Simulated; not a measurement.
# Angle-resolved view of bilayer GeS, part 3 of 3

Wanted: the bands by layer, the work function or ionisation potential, and valence spectra of bilayer GeS.

DFT, PBEsol, plane-wave PAW, default files, scalar-relativistic (the session's first sound run).

So far, gap on the k-mesh (eV): step 2 (the crystal that the slab is cut from) 1.05.

## 4. Layer-resolved bands, DOS and potential (continued)

Window up to 4.2 eV. Shell moments, by row:

```
element  shell  occupied states an atom  centre of occupied part (eV)  rms width of occupied part (eV)  centre up to the window's top (eV)  rms width up to the window's top (eV)
     Ge     4s                      1.8                        -6.575                            3.768                              -5.944                                  4.332
     Ge     4p                    1.972                        -4.747                            4.059                              -0.575                                  4.795
     Ge     3d                    9.999                        -24.23                           0.4554                              -24.23                                 0.4968
      S     3s                    1.729                        -11.73                            2.979                              -10.29                                  5.165
      S     3p                    4.418                         -3.43                            2.433                              -2.424                                   3.27
```

Shapes are the site's partial DOS without matrix elements, which overweights lines from ligand s bands. Emission peaks, by row:

```
                        line  energy (eV)  height (%)
           Ge K-beta valence       -12.94       29.91
           Ge K-beta valence       -3.244         100
Ge K-beta valence, E along x       -12.79       33.15
Ge K-beta valence, E along x       -3.544       106.4
Ge K-beta valence, E along y       -13.04        28.4
Ge K-beta valence, E along y       -2.944         102
Ge K-beta valence, E along z       -12.99       28.45
Ge K-beta valence, E along z       -1.344       110.6
                    Ge L3-N1       -13.29       19.52
                    Ge L3-N1       -7.894         100
                    Ge L3-N1      -0.8943       49.58
                    S K-beta       -7.844       26.65
                    S K-beta       -2.494         100
         S K-beta, E along x       -7.894       30.01
         S K-beta, E along x       -2.444       100.1
         S K-beta, E along y       -7.744       24.33
         S K-beta, E along y       -2.494         100
         S K-beta, E along z       -7.844       25.82
         S K-beta, E along z       -2.444       99.92
                      S L2,3       -12.69         100
                      S L2,3       -7.544       12.36
```

Broadened DOS, unweighted empty DOS against E, zero at the valence-band maximum; read off at these points:

```
E (eV)  broadened DOS, unweighted empty DOS (states/eV/cell)
 -0.97                                                     0
 -0.67                                                     0
 -0.47                                                     0
 -0.17                                                     0
  0.03                                                     0
  0.13                                                     0
  0.43                                                1.7e-5
  0.63                                                5.3e-4
  0.93                                                0.0258
  1.23                                                 0.374
  1.43                                                  1.21
  1.73                                                  2.95
  2.03                                                  4.01
  2.23                                                  4.63
  2.53                                                  5.49
  2.83                                                  5.38
  3.13                                                  5.63
  3.33                                                  6.66
  3.63                                                  7.70
```

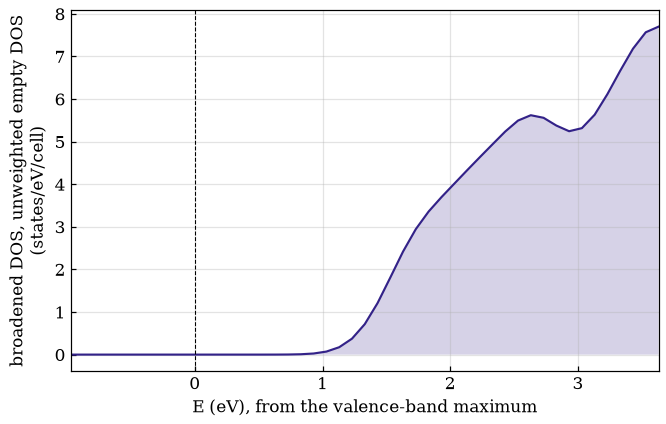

Broadened DOS, unweighted empty DOS against E.

The spectra weight each projected shell by its atomic cross section (Dirac–Hartree–Slater) and angular factor, for linear light with the analyser at 30° from the polarisation. Broadening, on top of any smearing of the DOS itself: a Gaussian of 0.2 eV and a Lorentzian of 0.05 eV plus 0.05 times the binding energy (full widths), Fermi edge at 300 K. Each atom is damped by exp[−depth/(λ cos θ)], θ = 45° from the normal, λ from the universal curve. Curves are cut 10 eV under the photon energy, above any shell that the free atom's threshold puts out of reach, or at the lower edge of the window: 11.2 eV at 21.2 eV, 26.2 eV at 150 eV, 26.2 eV at 1486.7 eV, 26.2 eV at 2984.3 eV and 26.2 eV at 5950 eV. Dipole terms alone, which is rough above 3 keV; no background, satellites or final-state effects.

Share of each shell in the spectrum's area (%), by photon energy:

```
shell  21.2 eV  150 eV  1486.7 eV  2984.3 eV  5950 eV
Ge 4s      0.0     1.2        7.4       18.4     36.1
Ge 4p     20.6     0.4        3.5        5.6      6.1
Ge 3d      0.0    89.3       75.2       53.7     27.8
 S 3s      0.0     2.7        9.3       18.1     26.9
 S 3p     79.3     6.4        4.7        4.3      3.0
```

Regions along c: top from 12.8 to 19.3 Å, middle from 10.1 to 12.8 Å. The top region's edge passes close to a layer, so the weights are only a guide.

States with weight above 0.08 nearest the zero at X of the zone, within the window kept, -7.3 to 3.8 eV (levels that the program groups as degenerate share a row):

```
E (eV)  weight, total  weight, top  weight, middle
 -3.26           2.00         0.74            0.51
 -2.64           2.00         0.76            0.48
 -2.16           2.00         0.84            0.32
 -1.42           2.00         0.49            1.01
 -1.11           2.00         0.93            0.14
  1.67           2.00         0.74            0.51
  1.84           2.00         0.78            0.44
  2.38           2.00         0.70            0.60
  2.87           2.00         0.76            0.48
  3.65           2.00         0.79            0.42
```

States with weight above 0.08 nearest the zero at Γ of the zone, within the window kept, -7.3 to 3.8 eV (levels that the program groups as degenerate share a row):

```
E (eV)  weight, total  weight, top  weight, middle
 -1.97           1.00         0.39            0.21
 -1.95           1.00         0.41            0.18
 -1.58           1.00         0.39            0.23
 -1.53           1.00         0.36            0.27
 -0.55           1.00         0.34            0.31
  0.00           1.00         0.32            0.36
  1.57           1.00         0.41            0.18
  2.50           1.00         0.35            0.30
  2.68           1.00         0.39            0.22
  2.88           1.00         0.42            0.16
```

States with weight above 0.08 nearest the zero at Y of the zone, within the window kept, -7.3 to 3.8 eV (levels that the program groups as degenerate share a row):

```
E (eV)  weight, total  weight, top  weight, middle
 -2.14           1.00         0.50            0.01
 -2.13           1.00         0.32            0.36
 -2.11           1.00         0.42            0.16
 -1.99           1.00         0.34            0.31
 -0.82           1.00         0.36            0.28
 -0.56           1.00         0.40            0.20
 -0.44           1.00         0.43            0.13
 -0.03           1.00         0.38            0.24
  1.63           1.00         0.28            0.44
  2.13           1.00         0.44            0.12
```

States with weight above 0.08 nearest the zero at S of the zone, within the window kept, -7.3 to 3.8 eV (levels that the program groups as degenerate share a row):

```
E (eV)  weight, total  weight, top  weight, middle
 -5.07           2.00         0.66            0.69
 -4.66           2.00         0.76            0.49
 -4.01           2.00         0.81            0.39
 -3.73           2.00         0.81            0.38
 -1.70           2.00         0.71            0.57
 -1.20           2.00         0.70            0.61
  3.31           2.00         0.79            0.41
  3.36           2.00         0.69            0.62
```

The largest force component on a free atom is 0.047 eV/Å, a little over the usual target of 0.03 eV/Å.

## 5. With spin–orbit coupling

This step: DFT, PBEsol, plane-wave PAW, default files, with spin-orbit coupling.

Spin–orbit coupling splits and shifts levels of heavy atoms, so the bands are solved again with spinors.

input.yaml

```yaml
crystal:
  lattice:
    - [3.646, 0.0, 0.0]
    - [0.0, 4.299, 0.0]
    - [0.0, 0.0, 22.9215398]
  atoms:
    - { symbol: Ge, position: [0.75, 0.8819858709, 0.6654178794] }
    - { symbol: S, position: [0.25, 0.505774212, 0.6548905724] }
    - { symbol: S, position: [0.75, 0.0029122576, 0.5634821416] }
    - { symbol: Ge, position: [0.25, 0.3769045657, 0.5517523476] }
    - { symbol: Ge, position: [0.75, 0.6230954343, 0.4482476524] }
    - { symbol: S, position: [0.25, 0.9970877424, 0.4365178584] }
    - { symbol: S, position: [0.75, 0.494225788, 0.3451094276] }
    - { symbol: Ge, position: [0.25, 0.1180141291, 0.3345821206] }
kpoints:
  mp_grid: { grid: [8, 6, 1] }
  band_path:
    path:
      - [0.5, 0.0, 0.0]
      - [0.0, 0.0, 0.0]
      - [0.0, 0.5, 0.0]
      - [0.5, 0.5, 0.0]
      - [0.5, 0.0, 0.0]
    npoints: 15
scf:
  occupations: { method: fermi_dirac, width: 0.02 }
  n_extra_bands: 22
hamiltonian:
  xc: pbesol
  pseudopotentials: { kind: paw_fr }
output:
  forces: true
  write_potential: true
  volumetric_format: []
  fatbands: true
magnetization:
  noncollinear: true
  spin_orbit: true
```

Command:

```console
$ dft run input.yaml --threads 4 --pin off --max-ram 10240MiB --backend cpu --events-out ev --progress --plain --runs-dir out
```

Numbers of over 12 decimals in the logs are rounded to 6 here.

The program printed:

```text
[...]
non-collinear run that drives no moment, with spin-orbit: no starting moment large enough to seed its density (crystal.atoms[].spin), no starting occupations that ask for one, no magnetisation constraint and no magnetic field, so the semilocal B_xc is pinned to zero
Crystal: 8 atoms, lattice volume = 359.276 Å³
Basis set: ecut = 420 eV, 7031 PW (Γ), exchange–correlation on 50×60×320 points (8 copies of the dense FFT grid, shifted against one another)
Bands: 102, of which v1, the nominal top of the filled ones, is band 80 counted from 1 (79 counted from 0)
Symmetry: 4 space group operations + 4 with time reversal
[...]
k-points: 20 of 48
Projection manifold: j_resolved (fully-relativistic pseudo-atomic orbitals)
[...]
SCF iter   1: F=—  HF=-20556.785937 eV  |F-HF|=—  |Δ(HF+E_count)|=         —  Δρ=2.27e-2  dr2=2.70e0  dr2_m=0.00e0 (ungated)  ethr=3.10e-3  |M|=0.00e0 ∫|m|=0.00e0 μB  |m|>n=0.0e0 m-floor=0.0e0 τ_xc=0.0e0  β_m=0.30  ⟨swp⟩=6.4  Hψ=4724  notcnv=0  defer=66
[...]
spin=Noncollinear: Resta preconditioning applied to the charge; magnetization (m_x, m_y, m_z) channels mix plain (no charge-response kernel on spin).
SCF iter   2: F=—  HF=-20556.182092 eV  |F-HF|=—  |Δ(HF+E_count)|=   6.04e-1  Δρ=1.38e-2  dr2=6.88e-1  dr2_m=0.00e0 (ungated)  ethr=3.10e-3  |M|=0.00e0 ∫|m|=0.00e0 μB  |m|>n=0.0e0 m-floor=0.0e0 τ_xc=0.0e0  β_m=0.44  ⟨swp⟩=2.0  Hψ=1241  notcnv=0  defer=318
[...]
SCF iter   9: F=-20556.042481 eV  HF=-20556.042481 eV  |F-HF|=1.48e-8  |Δ(HF+E_count)|=   3.21e-7  Δρ=3.85e-6  dr2=5.48e-8  dr2_m=0.00e0 (ungated)  ethr=1.25e-10  |M|=0.00e0 ∫|m|=0.00e0 μB  |m|>n=0.0e0 m-floor=0.0e0 τ_xc=0.0e0  ⟨swp⟩=17.8  Hψ=9246  notcnv=0
SCF 1 converged in 9 iterations: F = -20556.042481 eV  dr2 = 5.48e-8
[...]
SCF converged after 9 iterations
Magnetization: |M| = 0.0000 μB,  M = (+0.0000, +0.0000, +0.0000) μB
Absolute magnetization: 0.0000 μB (∫|m|)
  site 0: m = (+0.0000, +0.0000, +0.0000) μB, |m| = 0.0000 μB  (R = 0.99 Å)
  site 1: m = (+0.0000, +0.0000, +0.0000) μB, |m| = 0.0000 μB  (R = 1.00 Å)
  site 2: m = (+0.0000, +0.0000, +0.0000) μB, |m| = 0.0000 μB  (R = 0.99 Å)
  site 3: m = (+0.0000, +0.0000, +0.0000) μB, |m| = 0.0000 μB  (R = 1.00 Å)
  site 4: m = (+0.0000, +0.0000, +0.0000) μB, |m| = 0.0000 μB  (R = 1.00 Å)
  site 5: m = (+0.0000, +0.0000, +0.0000) μB, |m| = 0.0000 μB  (R = 0.99 Å)
  site 6: m = (+0.0000, +0.0000, +0.0000) μB, |m| = 0.0000 μB  (R = 1.00 Å)
  site 7: m = (+0.0000, +0.0000, +0.0000) μB, |m| = 0.0000 μB  (R = 0.99 Å)
Free energy (F): -20556.042481 eV
[...]
Internal energy: -20556.042481 eV  (E = F + TS)
E sigma→0 (E₀):  -20556.042481 eV
Fermi energy:    1.383033 eV
[...]
--- Forces (eV/Å), atoms counted from 1 ---
  atom   1  Ge     0.00000000     0.00601058     0.03896320
  atom   2  S      0.00000000    -0.01007573     0.04619755
  atom   3  S      0.00000000    -0.02110277     0.02617379
  atom   4  Ge     0.00000000     0.03277210     0.00365044
  atom   5  Ge     0.00000000    -0.03277210    -0.00365044
  atom   6  S      0.00000000     0.02110277    -0.02617379
  atom   7  S      0.00000000     0.01007573    -0.04619755
  atom   8  Ge     0.00000000    -0.00601058    -0.03896320
  max |Σ_I F_I| component: 1.39e-17 eV/Å
--- Band table (eV; the first three rows and the last of 20) ---
  k-point 0: bands = [... 76 lower, 0.1294, 0.1294, 0.6805, 0.6805, 2.2417, 2.2417, 3.1815, 3.1815, ... 18 higher]
  k-point 1: bands = [... 76 lower, -0.0390, -0.0390, 0.4764, 0.4764, 2.3869, 2.3869, 3.3248, 3.3248, ... 18 higher]
  k-point 2: bands = [... 76 lower, 0.4178, 0.4178, 0.6314, 0.6314, 2.4221, 2.4221, 2.7540, 2.7540, ... 18 higher]
  k-point 19: bands = [... 76 lower, -0.5233, -0.5233, -0.5233, -0.5233, 3.9719, 3.9719, 3.9719, 3.9719, ... 18 higher]
```

Elapsed: 5.4 min, on 4 threads of Arm Neoverse V1, shared host; peak memory 3.2 GiB.

This step gave:

```yaml
free_energy: -20556.0425 eV
fermi_energy: 1.383 eV
gap_on_the_k_mesh: 1.406 eV
gap_on_the_path: 1.361 eV
least_direct_gap_on_the_path: 1.561 eV
valence_top_on_path: 0.0078 eV
ionisation_potential_upper_face: 4.961 eV
upper_vacuum_level_less_the_lowest_empty_level_kohn_sham_affinity: 3.600 eV
ionisation_potential_lower_face: 4.961 eV
```

The electronic bands at the labelled points (eV, zero at the valence-band maximum; v1 is the highest filled band, c1 the lowest empty one):

```
point     v4     v3     v2     v1    c1    c2    c3    c4
    X  -1.11  -1.11  -1.11  -1.11  1.66  1.66  1.66  1.66
    Γ  -0.55  -0.55   0.00   0.00  1.56  1.56  2.50  2.50
    Y  -0.44  -0.44  -0.03  -0.03  1.62  1.62  2.13  2.13
    S  -1.20  -1.20  -1.20  -1.20  3.29  3.29  3.29  3.29
    X  -1.11  -1.11  -1.11  -1.11  1.66  1.66  1.66  1.66
```

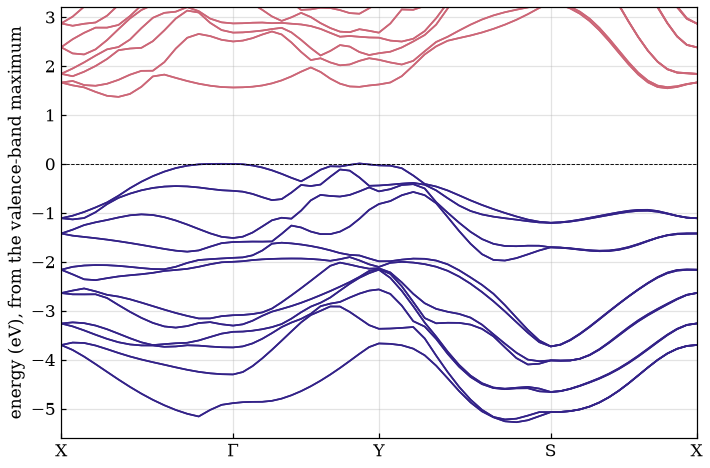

Electronic bands along the path; lines of filled and empty bands in two colours.

The two runs compared:

```
                                                                quantity  this run  base run  difference
                                   ionisation potential, upper face (eV)    4.9606    4.9668    -0.00620
upper vacuum level less the lowest empty level (Kohn–Sham affinity) (eV)    3.5996    3.5948     0.00480
                                                    gap on the path (eV)    1.3615     1.372     -0.0105
                                                  gap on the k-mesh (eV)    1.4064    1.4125    -0.00608
```

The path shows an indirect gap of 1.36 eV (valence top between Γ and Y, conduction bottom between X and Γ). The least direct gap is 1.56 eV.

## 6. Results

| Quantity | Value |
| --- | --- |
| ionisation potential | 4.97 eV |
| electron affinity (Kohn–Sham) | 3.59 eV |

What this shows: The valence top of bilayer GeS lies 4.97 eV below the vacuum and the lowest empty level 3.59 eV without spin–orbit coupling (4.96 and 3.60 eV with it). The gap on the path is indirect, from a point between Γ and Y to a point between X and Γ; with spin–orbit coupling it is indirect, from a point between Γ and Y to a point between X and Γ, 1.36 eV. The scalar-relativistic gap is 0.32 eV wider than in the crystal as given, the usual direction, since the bands that disperse along the stacking narrow in few sheets; relaxation of the sheet may add to it. At 21.2 eV the valence spectrum has its highest listed peaks within 10.8 eV at 0.6 eV (S 3p), 1.1 eV (S 3p), 2.2 eV (S 3p), 2.6 eV (S 3p) and 3.7 eV (S 3p). At 1486.7 eV the valence spectrum has its highest listed peaks within 13 eV at 1.1 eV (mixed, Ge 4s leading), 2.2 eV (S 3p), 2.6 eV (S 3p), 7.8 eV (Ge 4s) and 12.6 eV (S 3s), and the deeper Ge 3d line at 24.2 eV is higher still (without the spin–orbit splitting that a measurement shows). The shell named is the one with most of the intensity, cross sections included, not always the one with most states there. In the main run, from 1486.7 eV towards hard X-rays the Ge 4s share grows by 29 points, as its cross section falls more slowly with photon energy than those of the shells it gains on. With spin-orbit coupling on, the ionisation potential stays within 0.02 eV. The in-plane lattice is the parent's, not this functional's own, and band edges are sensitive to such strain. Where the k-mesh misses a band edge that the path finds, ionisation potential and affinity are moved to the path's edges (steps: bands and soc). Semilocal functionals put filled localised shells such as Ge 3d too near the top of the filled states. The affinity uses the Kohn–Sham gap, which is too small, so the true affinity is lower and the true ionisation potential usually higher.

[Logs are printed without paths, hosts, clocks, repeated set-up lines and the standing remarks that a program may print on its own settings, such as how far it seeks lower states.]

[Hosts, paths, dates, database ids (printed as entryN), source tags and the programs' standing remarks are cut or masked in the printed files.]

[Maps of the electrostatic potential energy from the program leave out the sawtooth potential of an applied field or a dipole correction, so their vacuum need not be flat; work functions include it.]
